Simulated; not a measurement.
# Charge states of V_F in BaLiF₃

An F vacancy (V_F) in BaLiF₃ (Pm3̄m), in a supercell of 80 atoms, by PBEsol. Formation energies are given with chemical potentials of the pure elements. For F this is the F-rich limit, where the defect costs the most; other conditions shift all charge states alike. Each straight piece belongs to one charge state, whose charge is the slope; dots mark the transition levels.

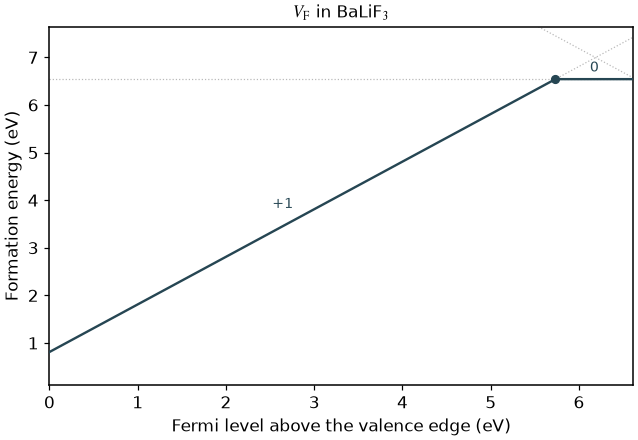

From the valence edge to the conduction edge the lowest charge state goes +1 → 0. The transition level is ε(+1/0) = 5.73 eV, counted from the valence edge. ε(0/−1) lies less than 0.2 eV outside the gap, too little to rule it out inside.

| charge state | formation energy at the valence edge (eV) | at the conduction edge (eV) |
| --- | --- | --- |
| +1 | 0.81 | 7.43 |
| 0 | 6.54 | 6.54 |
| −1 | 13.18 | 6.57 |

Charge states from +1 to −1 were run. Charged states carry corrections for the periodic images and the potential's zero, of up to 0.23 eV. PBEsol gives a gap of 6.62 eV, probably less than the measured one, and it can misplace deep levels by an eV or more. The host's structure is taken as given; whether BaLiF₃ has it at room conditions isn't tested.

Values given without a source come from calculations.

Measured cost of this study's runs, whether or not they are used above, all on 4 threads of Intel Xeon Platinum 8124M at 3.00GHz (Skylake/Cascade Lake), shared host:

| run | level | formula | atoms | charge | k-mesh | cutoff | runs | wall time |
| --- | --- | --- | --- | --- | --- | --- | --- | --- |
| relaxation of atoms | PBEsol | Ba16Li16F47 | 79 | -1 | 1×1×1 | 420 eV | 1 | 66 s |
| relaxation of atoms | PBEsol, spin-polarised | Ba16Li16F47 | 79 | 0 | 1×1×1 | 420 eV | 1 | 1.7 min |
| relaxation of atoms | PBEsol | Ba16Li16F47 | 79 | +1 | 1×1×1 | 420 eV | 1 | 63 s |
| relaxation of atoms | PBEsol, spin-polarised | Ba16Li16F47 | 79 | -1 | 1×1×1 | 420 eV | 1 | 1.8 min |
| SCF | PBEsol | BaLiF3 | 10 in the unit cell | 0 | 1×1×1 | 420 eV | 1 | 11 s |
| SCF and bands | PBEsol | BaLiF3 | 5 | 0 | 7×7×7 | 420 eV | 2 | 1.6 to 1.8 s each |
| SCF, from a saved state | PBEsol | Ba16Li16F47 | 79 | -1 | 2×2×2 | 420 eV | 1 | 82 s |
| SCF, from a saved state | PBEsol, spin-polarised | Ba16Li16F47 | 79 | 0 | 2×2×2 | 420 eV | 3 | 2.8 to 3.1 min each |
| SCF and fields at the nuclei, from a saved state | PBEsol, spin-polarised | Ba16Li16F47 | 79 | 0 | 2×2×2 | 420 eV | 1 | 2.7 min |
| SCF, from a saved state | PBEsol | Ba16Li16F47 | 79 | +1 | 2×2×2 | 420 eV | 1 | 76 s |
| SCF and fields at the nuclei, from a saved state | PBEsol, spin-polarised | Ba16Li16F47 | 79 | -1 | 2×2×2 | 420 eV | 1 | 2.7 min |
| SCF | PBEsol | BaLiF3 | 80 | 0 | 2×2×2 | 420 eV | 1 | 19 s |
| place-levels (post-processing) | PBEsol | Ba16Li16F47 | 79 | 0 | – | – | 1 | 0.79 s |

Each time is that of one step. Some steps read the files of earlier runs, which need not all be listed here.
